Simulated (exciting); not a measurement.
# Electron–core-hole interaction in the Rb L₃ spectrum of RbCl

How far do the exchange and direct terms reshape the Rb L₃ edge of RbCl?

Method: X-ray absorption, core-level Bethe-Salpeter equation, exchange and statically screened direct term, Tamm-Dancoff, all-electron LAPW+lo LDA, in exciting sodium.

**1. Starting point**

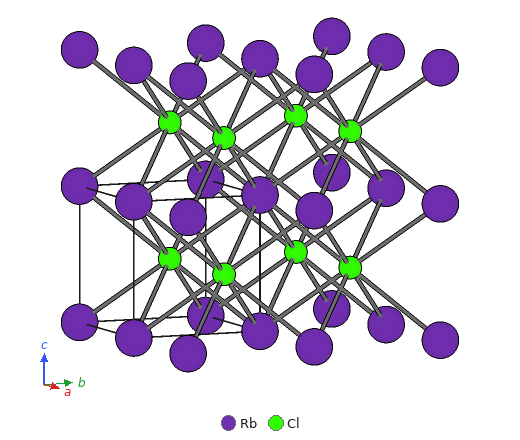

The starting structure, seen slightly off an axis (rubidium purple, chlorine green). 2×2×2 cells are drawn. Some periodic images of atoms are drawn too.

As a file:

```cif
data_structure
_symmetry_space_group_name_H-M 'Pm-3m'
_symmetry_Int_Tables_number 221
_cell_length_a 3.7400
_cell_length_b 3.7400
_cell_length_c 3.7400
_cell_angle_alpha 90.000
_cell_angle_beta 90.000
_cell_angle_gamma 90.000
_cell_volume 52.31
loop_
_atom_site_label
_atom_site_type_symbol
_atom_site_symmetry_multiplicity
_atom_site_Wyckoff_symbol
_atom_site_fract_x
_atom_site_fract_y
_atom_site_fract_z
_atom_site_occupancy
Rb1 Rb 1 a 0.00000 0.00000 0.00000 1
Cl1 Cl 1 b 0.50000 0.50000 0.50000 1
```

Differences between curves are given as r.m.s. difference over r.m.s. height.

**2. The self-consistent potential**

The species files are the program's own, with muffin-tin radii set in the input.

input.xml reads:

```
<input>
  <title>RbCl</title>
  <structure speciespath="." autormt="false" epslat="1.0e-5">
    <crystal>
      <basevect>7.0675757048 0.0000000000 0.0000000000</basevect>
      <basevect>0.0000000000 7.0675757048 0.0000000000</basevect>
      <basevect>0.0000000000 0.0000000000 7.0675757048</basevect>
    </crystal>
    <species speciesfile="Rb.xml" rmt="2.464">
      <atom coord="0.0000000000 0.0000000000 0.0000000000"/>
    </species>
    <species speciesfile="Cl.xml" rmt="2.300">
      <atom coord="0.5000000000 0.5000000000 0.5000000000"/>
    </species>
  </structure>
  <groundstate do="fromscratch" xctype="LDA_PW" ngridk="4 4 4" rgkmax="7" gmaxvr="14" nempty="8" swidth="0.001" maxscl="100" epsengy="1e-5"/>
</input>
```

Command:

```
> OMP_NUM_THREADS=1 mpirun -n 2 exciting
```

What it wrote:

```text
EXCITING SODIUM started
********************************************************************************
* Ground-state run starting from atomic densities                              *
********************************************************************************
+ Starting initialization                                                      +
 Lattice vectors (cartesian) :
      7.0675757048      0.0000000000      0.0000000000
      0.0000000000      7.0675757048      0.0000000000
      0.0000000000      0.0000000000      7.0675757048
 Reciprocal lattice vectors (cartesian) :
      0.8890156356      0.0000000000      0.0000000000
      0.0000000000      0.8890156356      0.0000000000
      0.0000000000      0.0000000000      0.8890156356
 Unit cell volume                           :     353.0298331819
 Brillouin zone volume                      :       0.7026324410
 Species :    1 (Rb)
     parameters loaded from                 :    Rb.xml
     name                                   :    rubidium
     nuclear charge                         :     -37.00000000
     electronic charge                      :      37.00000000
     atomic mass                            :  155798.26850000
     muffin-tin radius                      :       2.46400000
     # of radial points in muffin-tin       :     400
     atomic positions (lattice) :
       1 :   0.00000000  0.00000000  0.00000000
 Species :    2 (Cl)
     parameters loaded from                 :    Cl.xml
     name                                   :    chlorine
     nuclear charge                         :     -17.00000000
     electronic charge                      :      17.00000000
     atomic mass                            :   64626.31859000
     muffin-tin radius                      :       2.30000000
     # of radial points in muffin-tin       :     300
     atomic positions (lattice) :
       1 :   0.50000000  0.50000000  0.50000000
 Total number of atoms per unit cell        :       2
 Spin treatment                             :    spin-unpolarised
 Number of Bravais lattice symmetries       :      48
 Number of crystal symmetries               :      48
 k-point grid                               :       4    4    4
 Total number of k-points                   :      10
 k-point set is reduced with crystal symmetries
 R^MT_min * |G+k|_max (rgkmax)              :       7.00000000
 Species with R^MT_min                      :       2 (Cl)
 Maximum |G+k| for APW functions            :       3.04347826
 Maximum |G| for potential and density      :      14.00000000
 G-vector grid sizes                        :      32    32    32
 Total number of G-vectors                  :   16279
 Maximum angular momentum used for
     APW functions                          :       8
     computing H and O matrix elements      :       8
     potential and density                  :       8
     inner part of muffin-tin               :       2
 Total nuclear charge                       :     -54.00000000
 Total electronic charge                    :      54.00000000
 Total core charge                          :      38.00000000
 Total valence charge                       :      16.00000000
 Number of empty states                     :       8
 Total number of valence states             :      17
 Maximum Hamiltonian size                   :     187
 Maximum number of plane-waves              :     175
 Total number of local-orbitals             :      12
 Exchange-correlation type                  :       3
     Perdew-Wang, Phys. Rev. B 45, 13244 (1992)
 Smearing scheme                            :    Gaussian
 Smearing width                             :       0.00100000
 Using multisecant Broyden potential mixing
+ Ending initialization                                                        +
********************************************************************************
* Groundstate module started                                                   *
********************************************************************************
 Output level for this task is set to normal
+ Self-consistent loop started                                                 +
 Density and potential initialised from atomic data
+ SCF iteration number :    1                                                  +
 Total energy                               :     -3437.63987150
 _______________________________________________________________
 Fermi energy                               :         0.11843265
 Kinetic energy                             :      3524.64453340
 Coulomb energy                             :     -6838.02043100
 Exchange energy                            :      -119.54378183
 Correlation energy                         :        -4.72019208
 DOS at Fermi energy (states/Ha/cell)       :         0.00000000
 Electron charges :
     core                                   :        38.00000000
     core leakage                           :         0.00020773
     valence                                :        16.00000000
     interstitial                           :         2.75833259
     charge in muffin-tin spheres :
                  atom     1    Rb          :        35.12686087
                  atom     2    Cl          :        16.11480654
     total charge in muffin-tins            :        51.24166741
     total charge                           :        54.00000000
 Estimated fundamental gap                  :         0.23122436
        valence-band maximum at    1      0.0000  0.0000  0.0000
     conduction-band minimum at    1      0.0000  0.0000  0.0000
[... further iterations ...]
| Convergence targets achieved. Performing final SCF iteration                 +
 Total energy                               :     -3438.28161244
 _______________________________________________________________
 Fermi energy                               :         0.14060423
 Kinetic energy                             :      3523.82971403
 Coulomb energy                             :     -6837.89660385
 Exchange energy                            :      -119.49712263
 Correlation energy                         :        -4.71759999
 DOS at Fermi energy (states/Ha/cell)       :         0.00000000
 Electron charges :
     core                                   :        38.00000000
     core leakage                           :         0.00020474
     valence                                :        16.00000000
     interstitial                           :         2.87546447
     charge in muffin-tin spheres :
                  atom     1    Rb          :        35.19453110
                  atom     2    Cl          :        15.93000443
     total charge in muffin-tins            :        51.12453553
     total charge                           :        54.00000000
 Estimated fundamental gap                  :         0.19641306
        valence-band maximum at    6      0.5000  0.5000  0.0000
     conduction-band minimum at    1      0.0000  0.0000  0.0000
+ Self-consistent loop stopped                                                 +
 STATE.OUT is written
********************************************************************************
* Groundstate module stopped                                                   *
********************************************************************************
 Total time spent (seconds)                 :        11.10
- CAUTION! Warnings have been written in file WARNING.OUT !                    -
| EXCITING SODIUM stopped                                                      =
```

Wall time 12 s (2 MPI ranks of Arm Neoverse V2, shared host).

The warnings file holds hints only, no warning.

The mesh shows a gap of 5.34 eV. Core levels (Dirac, from the valence top):

```csv
atom,level,energy (eV)
Rb,2s1/2,-1996.6
Rb,2p1/2,-1811.7
Rb,2p3/2,-1751.1
Rb,3s1/2,-289.0
Rb,3p1/2,-222.8
Rb,3p3/2,-213.6
Rb,3d3/2,-97.2
Rb,3d5/2,-95.7
```

**3. A richer basis for the empty states**

Each species file gets more local orbitals, built from u and its energy derivative at 0.15 Ha and u at 0.9 Ha.

input.xml is that of step 2.

SPECIES.xml, added lines reads:

```
<lo l="L">  <!-- L = 0, 1, 2 -->
  <wf matchingOrder="0" trialEnergy="0.1500" searchE="false"/>
  <wf matchingOrder="1" trialEnergy="0.1500" searchE="false"/>
  <wf matchingOrder="0" trialEnergy="0.9000" searchE="false"/>
</lo>
```

Command:

```
> OMP_NUM_THREADS=1 mpirun -n 2 exciting
```

What it wrote:

```text
EXCITING SODIUM started
********************************************************************************
* Ground-state run starting from atomic densities                              *
********************************************************************************
+ Starting initialization                                                      +
[... lattice and species ...]
 Spin treatment                             :    spin-unpolarised
 Number of Bravais lattice symmetries       :      48
[...]
+ Self-consistent loop stopped                                                 +
 STATE.OUT is written
********************************************************************************
* Groundstate module stopped                                                   *
********************************************************************************
 Total time spent (seconds)                 :        11.26
- CAUTION! Warnings have been written in file WARNING.OUT !                    -
| EXCITING SODIUM stopped                                                      =
[key lines of the parts left out:]
Total energy                               :     -3438.28183161
Fermi energy                               :         0.14037715
```

The job ended after 12 s (2 MPI ranks).

Against the first ground state the total energy moves by -3 meV an atom and the gap by -0.04 eV.

[end of part 1 of 3]

[Banner, clock and machine lines of the logs are left out without a mark of their own.]

[Logs are printed without paths, hosts, clocks, repeated set-up lines and the standing remarks that a program may print on its own settings, such as how far it seeks lower states.]

[Hosts, paths, dates, database ids (printed as entryN), source tags and the programs' standing remarks are cut or masked in the printed files.]
